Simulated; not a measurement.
Run report: WB$_{2}$, single-point calculation

The run: single-point calculation of WB$_{2}$ (P6/mmm, 3 atoms in the cell). Method and program: DFT, PBE, plane waves, PAW, no spin polarisation.

The structure derives from an entry of the Crystallography Open Database. Figures and captions count atoms from 1; the log counts them from 0 in places.

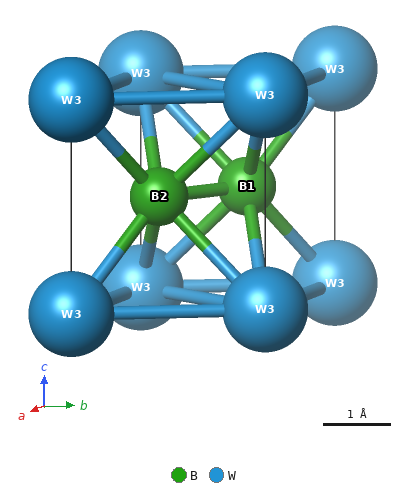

Fig. 1: The input geometry (ball-and-stick view of the cell of the calculation, seen slightly off an axis; atoms are numbered from 1 in the order of the input). An atom can appear more than once, as a periodic image.

Key numbers:

```json
{"quantity": "outcome", "value": "converged"}
{"quantity": "space group (tolerance 0.01 Å)", "value": "P6/mmm (191)"}
{"quantity": "electrons treated", "value": "20"}
{"quantity": "free energy", "value": "−10696.6173 eV"}
{"quantity": "Fermi energy", "value": "22.732 eV"}
{"quantity": "pressure", "value": "38.91 GPa"}
{"quantity": "largest force (length of the vector)", "value": "under 0.001 eV/Å"}
{"quantity": "hardware", "value": "4 threads of Arm Neoverse V2, 24 GiB of memory available, shared host"}
{"quantity": "peak memory", "value": "0.29 GiB"}
```

Notes:

Settings chosen away from the usual ones: scf.occupations.width = null, scf.occupations.method = "tetrahedron", scf.algorithm = "density_mixing". The program warns: forces and stress from tetrahedron occupations may miss the slope of the energy. Spin–orbit coupling is left out, which matters for W. The cell is under a pressure of 39 GPa at this level, so it is not at its equilibrium volume.

Input:
```yaml
crystal:
  lattice:
    - [2.932995858438, 2.803589287308e-11, 1.812488336243e-33]
    - [-1.466497929243, 2.540048922588, -7.89745895005e-34]
    - [1.830492326243e-33, 1.358568523384e-34, 3.233631151211]
  atoms:
    - { symbol: B, position: [0.3333333333333, 0.6666666666667, 0.5] }
    - { symbol: B, position: [0.6666666666667, 0.3333333333333, 0.5] }
    - { symbol: W, position: [1.442713126257e-34, 9.102495404997e-35, 3.477552777202e-36] }
basis:
  ecutwfc: 420
  ecutrho_ratio: 4
kpoints:
  mp_grid: { grid: [10, 10, 8] }
hamiltonian:
  xc: pbe
scf:
  occupations: { method: tetrahedron }
  algorithm: density_mixing
output:
  forces: true
  stress: true
```

Launched with:
```bash
dft run input.yaml --threads 4 --pin off --max-ram 8192MiB --backend cpu --events-out ev --progress --plain --runs-dir out
```

The program's output:
```
Warning: output.forces, output.stress, relax.cell or npt_langevin: where a Kohn–Sham band that disperses or a degenerate level is filled in part under the method tetrahedron, the forces or the stress that this run publishes need not agree with its energy (scf.occupations.method in the input reference, under Limitations); prefer a smearing scheme for the forces or the stress
Engine: dft, aarch64-unknown-linux-gnu
Pseudopotentials: kind: paw
Pseudopotential: B, paw, valence charge 3, recommended cutoff 420 eV (normal), B.paw
Pseudopotential: W, paw, valence charge 14, recommended cutoff 420 eV (normal), W.paw
Functional definition: PBE
  parameter kappa = 0.804
  parameter beta = 0.06672455060314922
  exchange = pbe_x(kappa = kappa, mu = beta*pi^2/3)
  correlation = pbe_c(beta = beta)
Crystal: 3 atoms, lattice volume = 24.090 Å³
Basis set: ecut = 420 eV, 455 PW (Γ), exchange–correlation on 40×40×48 points (8 copies of the dense FFT grid, shifted against one another)
Bands: 14, of which v1, the nominal top of the filled ones, is band 10 counted from 1 (9 counted from 0)
Symmetry: 24 space group operations
Space group: P6/mmm (ITA 191), of the structure as read, at distance tolerance 2.9e-5 Å
k-points: 70 of 800
Non-local potential: B, projectors of the file, l = 0: 2, l = 1: 2, l = 2: 1
Non-local potential: W, projectors of the file, l = 0: 3, l = 1: 2, l = 2: 2, l = 3: 1
PAW form: soft (Blöchl's): semilocal exchange-correlation on the pseudo side does not see the compensation charge
PAW one-centre angular grid: B, 110 points (default); XC on 64 Gauss nodes
PAW one-centre angular grid: W, 590 points (default); XC on 64 Gauss nodes
Initial density: superposition of atomic densities (neutral atoms: chi_scale 0, normalization atom), corrected by the library's trained network
Initial wavefunctions: pseudopotential atomic-orbital guess
Functional: x = pbe(κ = 0.804, μ = 0.2195149727645171), c = pbe(β = 0.06672455060314922)
SCF iter   1: F=—  HF=-10696.618035 eV  |F-HF|=—  |Δ(HF+E_count)|=         —  Δρ=4.22e-3  dr2=6.46e-3  ethr=1.77e-3  ⟨swp⟩=6.0  Hψ=5140  notcnv=0
preconditioner: auto → none  [metal: no gap  n_scr=8 (ndim 8)  ℏωp=26.2 eV  f_vac=0.000  sad-step TF]
SCF iter   2: F=—  HF=-10696.617697 eV  |F-HF|=—  |Δ(HF+E_count)|=   3.37e-4  Δρ=2.18e-3  dr2=1.49e-3  ethr=3.23e-5  ⟨swp⟩=2.4  Hψ=1950  notcnv=0  defer=3
SCF iter   3: F=—  HF=-10696.617129 eV  |F-HF|=—  |Δ(HF+E_count)|=   5.69e-4  Δρ=4.77e-4  dr2=5.84e-5  ethr=7.44e-6  ⟨swp⟩=2.2  Hψ=1652  notcnv=0  defer=3
SCF iter   4: F=—  HF=-10696.617281 eV  |F-HF|=—  |Δ(HF+E_count)|=   1.52e-4  Δρ=1.28e-4  dr2=3.02e-6  ethr=2.92e-7  ⟨swp⟩=2.2  Hψ=1715  notcnv=0  defer=3
SCF iter   5: F=-10696.617258 eV  HF=-10696.617258 eV  |F-HF|=1.77e-8  |Δ(HF+E_count)|=   2.33e-5  Δρ=1.70e-5  dr2=1.85e-8  ethr=5.00e-10  ⟨swp⟩=3.3  Hψ=4366  notcnv=0
SCF 1 converged in 5 iterations: F = -10696.617258 eV  dr2 = 1.85e-8
  greatest PAW one-centre occupation: 0.999 electrons in one spin orbital (limit 2), on the W atom at site 2 (counted from 0), in its partial waves of l = 0
SCF converged after 5 iterations
Stability not checked: this state was not tested for a lower state beside it, because cold or Methfessel-Paxton smearing, or corrected tetrahedra, fill the levels in a way that the test cannot read (fill_not_monotonic; see scf.lower_state_search)
Free energy (F): -10696.617258 eV
Harris-Foulkes:  -10696.617258 eV  (|F-HF|=1.77e-8)
Internal energy: -10696.616986 eV  (E = F + TS)
E sigma→0 (E₀):  -10696.617258 eV
Entropy (-TS):   -0.000272 eV (-0.091 meV/atom)
Fermi energy:    22.731887 eV
--- Per-component energies (eV) ---
  E_band       = -16.430648
  E_kinetic    = 566.689486
  E_local      = -629.263804  (includes V_loc(G=0)·N_el)
  E_nonlocal   = 23.489185
  E_hartree    = 238.824465
  E_xc         = -337.281383
  E_vxc        = -323.124665  (∫ρ·V_xc dr)
  E_paw        = -8720.894503  (= ΣΔE_a)
  E_vpaw       = -131.869589  (= ΣTr[D̂ρ^β])
  E_aug_tail   = -0.000059  (compensation charges beyond the density's cutoff)
  E_ewald      = -1838.180373
  E_smearing   = -0.000272  (= −TS)
  E_closure    = 0.000000  (closes the sum)
  Σ components = -10696.617258   (vs F -10696.617258, Δ=0.00e0)
--- Forces (eV/Å), atoms counted from 1 ---
  atom   1  B     -0.00000000     0.00000000     0.00000000
  atom   2  B     -0.00000000    -0.00000000     0.00000000
  atom   3  W      0.00000000     0.00000000     0.00000000
  max |Σ_I F_I| component: 5.55e-17 eV/Å
--- Stress (GPa, compression-positive) ---
       39.353494      -0.000000       0.000000
        0.000000      39.353494       0.000000
        0.000000       0.000000      38.012348
  P = ⅓ Tr σ = 38.9064 GPa (389.064 kbar)
--- Band table (eV; the first three rows and the last of 70) ---
  k-point 0: bands = ["-52.2547", "-16.6988", "-16.2695", "-16.2695", "6.0101", "16.4421", "17.2479", "17.2479", "18.1081", "23.2985", "23.2985", "25.3598", "25.3598", "26.9872"]
  k-point 1: bands = ["-52.2535", "-16.7383", "-16.2665", "-16.2665", "6.2963", "15.5046", "17.4421", "17.4421", "18.8863", "22.4370", "22.4370", "24.7707", "24.7707", "27.7688"]
  k-point 2: bands = ["-52.2507", "-16.8324", "-16.2592", "-16.2592", "7.0990", "13.9015", "18.0190", "18.0190", "20.1389", "21.1994", "21.1994", "23.3787", "23.3787", "27.4881"]
  k-point 69: bands = ["-52.1879", "-16.8359", "-16.7879", "-16.6936", "10.5740", "11.6162", "15.0119", "16.7067", "16.8362", "24.1399", "26.6591", "27.0607", "27.2733", "27.8256"]
```

Cost: the run behind this (3 atoms in its input) took 0.49 s of wall time on 4 threads of Arm Neoverse V2. The machine was shared, so the time is rough. The program was a development build.
